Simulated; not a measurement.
# Fe2B (I4/mcm): Heisenberg exchange couplings

A script is to give the Heisenberg exchange couplings; the system is Fe2B (I4/mcm).

The COD entry's cell or inner coordinates are ideal or old and differ from later refinements, so a difference from it is no clean test against experiment.

Computed with an electronic-structure code through its Python package. Level of theory: DFT PBEsol, plane waves, PAW.

**What is known from experiment.**

The magnetic data come from Fe₂B crystallites in rapidly cooled, partly amorphous Fe₆₁Co₁₀B₂₀W₁Y₈₋ₓPtₓ plates. Transmission Mössbauer spectroscopy gives ⁵⁷Fe hyperfine fields of 22.89 ± 0.02, 22.84 ± 0.03 and 22.66 ± 0.02 T for x = 3, 4 and 5 [1], falling as platinum replaces yttrium. Each is the field of one sextet, fitted beside an amorphous component and sextets of α-(Fe,Co) and Fe–Pt phases [1]. The fields lie slightly below the roughly 24 T usual for pure Fe₂B at room temperature. Thermal loss of magnetisation makes a measured field smaller in magnitude than its zero-kelvin counterpart.

The Curie temperature of the Fe₂B phase, from magnetisation curves taken with a Faraday balance, ranges from 1009 to 1018 K over the same alloys, around a quoted literature value of 1015 K [1]. The small differences are attributed to the absence of annealing and to possible additional elements in the crystallites [1].

Nanoindentation with a Berkovich tip gives an average Young's modulus of 340 ± 17 GPa for the inner, chromium-containing Fe₂B zone of a boride layer on X165CrV12 steel, borided at 1223 K for 9 h [2]. Thermal softening places a measured modulus below the static-lattice one.

Sources

[1] "Evolution of the Structural and Magnetic Properties of Bulk Fe61Co10B20W1Y8−XPtx Alloys through the Partial Substitution of Pt for Y" (2020, doi:10.3390/ma13214962)
[2] "Growth Kinetics, Microstructure Evolution, and Some Mechanical Properties of Boride Layers Produced on X165CrV12 Tool Steel" (2022, doi:10.3390/ma16010026)

This is context; the session makes no direct comparison.

**1. The structure**

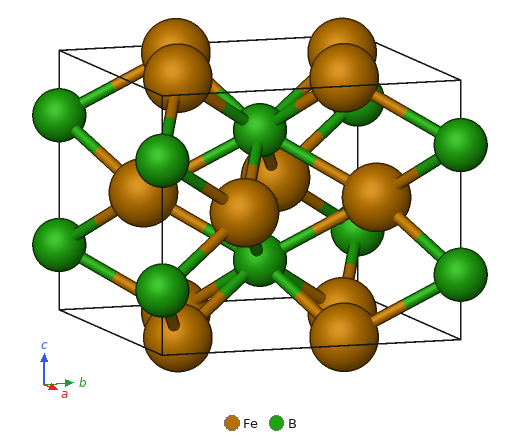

The starting structure, viewed slightly off an axis; iron orange, boron green. The cell is the conventional one. Atoms on cell faces are repeated.

The script holds or builds the structure itself.

**2. The script**

The input, jij_fe2b.py:

```python
# -*- coding: utf-8 -*-
import dft as az
import numpy as np
from pymatgen.core import Lattice, Structure
from pymatgen.io.ase import AseAtomsAdaptor

SMEARING_WIDTH = 0.1

pmg_structure = Structure(
    Lattice([(-2.5495, 2.5495, 2.12), (2.5495, -2.5495, 2.12), (2.5495, 2.5495, -2.12)]),
    ['Fe', 'Fe', 'Fe', 'Fe', 'B', 'B'],
    [
        (0.167, 0.667, 0.834),
        (0.333, 0.167, 0.5),
        (0.833, 0.333, 0.166),
        (0.667, 0.833, 0.5),
        (0.75, 0.75, 0.0),
        (0.25, 0.25, 0.0),
    ],
)
structure = az.Crystal.from_ase(AseAtomsAdaptor.get_atoms(pmg_structure)).moments(Fe=2.4)

calc = (
    structure.calculation()
    .spin(az.SpinTreatment.COLLINEAR)
    .kpoints(9)
    .occupations(az.OccupationsMethod.FERMI_DIRAC, width=SMEARING_WIDTH)
    .basis(35 * az.Ry)
    .functional(az.Functional.PBESOL)
    .eigenstates(nscf_kmesh=(7, 7, 7))
    .exchange_couplings(magnetic=['Fe'])
)
couplings = calc.run(threads=1).exchange_couplings().to_plain()
for atom in couplings['atoms']:
    print(atom['site']['symbol'], atom['role'], 'moment', round(atom['moment_mub'], 3), 'muB')
shells = {}
for pair in couplings['pairs']:
    key = (pair['site'], pair['partner'], round(float(np.linalg.norm(pair['displacement_ang'])), 2))
    shells.setdefault(key, []).append(1000 * pair['coupling_ev'])
print('site partner distance (A)  count  mean J (meV)')
for (i, j, d), values in sorted(shells.items(), key=lambda item: item[0][2])[:6]:
    print(f'{i:4d} {j:7d} {d:12.2f} {len(values):6d} {np.mean(values):13.3f}')
print('mean-field order:', couplings['mean_field_order'])
```

**3. The calls as engine input**

The package turns the script's settings into the engine's input:

```yaml
crystal:
  lattice:
    - [-2.5495, 2.5495, 2.12]
    - [2.5495, -2.5495, 2.12]
    - [2.5495, 2.5495, -2.12]
  atoms:
    - { symbol: Fe, position: [0.167, 0.667, 0.834] }
    - { symbol: Fe, position: [0.333, 0.16699999999999998, 0.5] }
    - { symbol: Fe, position: [0.8329999999999999, 0.3329999999999999, 0.166] }
    - { symbol: Fe, position: [0.667, 0.833, 0.5] }
    - { symbol: B, position: [0.75, 0.75, 0.0] }
    - { symbol: B, position: [0.25, 0.25, 0.0] }
basis:
  ecutwfc: 476.19925930478996
kpoints:
  mp_grid:
    grid: [9, 9, 9]
hamiltonian:
  xc: pbesol
magnetization:
  spin_polarized: true
  per_species:
    Fe: 2.4
scf:
  occupations:
    method: fermi_dirac
    width: 0.1
output:
  eigenstates:
    nscf_kmesh:
      grid: [7, 7, 7]
    exchange_couplings:
      magnetic:
        - { species: Fe }
```

**4. Launch**

Started as:

```console
python jij_fe2b.py
```

Standard output:

```text
Fe magnetic moment 1.842 muB
Fe magnetic moment 1.842 muB
Fe magnetic moment 1.842 muB
Fe magnetic moment 1.842 muB
B relaxed moment -0.014 muB
B relaxed moment -0.014 muB
site partner distance (A)  count  mean J (meV)
   0       2         2.41      1        24.118
   1       3         2.41      1        24.118
   2       0         2.41      1        24.118
   3       1         2.41      1        24.118
   0       2         2.43      2        35.425
   1       3         2.43      2        35.425
mean-field order: {'temperature_k': 1313.3384935656943, 'q_frac': [0.0, 0.0, 0.0]}
```

It took 9.2 min on 1 thread of Arm Neoverse V1, shared host; peak memory 0.99 GiB.

**5. The run's own record**

From the engine's report, whether the script printed it or not:

```
             item         value
SCF cycles in all            12
  k-points solved            75
      plane waves          1311
            bands            48
valence electrons            70
 free energy (eV)  -18102.93653
 Fermi level (eV)        18.203
```

**6. What came out**

| quantity | value |
| --- | --- |
| free energy | -18102.9365 eV (-3017.1561 eV/atom) |
| gap on the mesh | none |
| moment, net / absolute | 7.31 / 8.12 μB per cell |

The mesh shows no gap. What to keep in mind:
- Of the deposited cell: the entry's cell lengths or inner coordinates differ somewhat from later room-temperature determinations.
- Couplings oscillate with the k-mesh and hold for small turns from this magnetic state; mean-field temperatures overestimate ordering, and where the couplings favour a wavevector other than zero the state started from isn't the stable order.
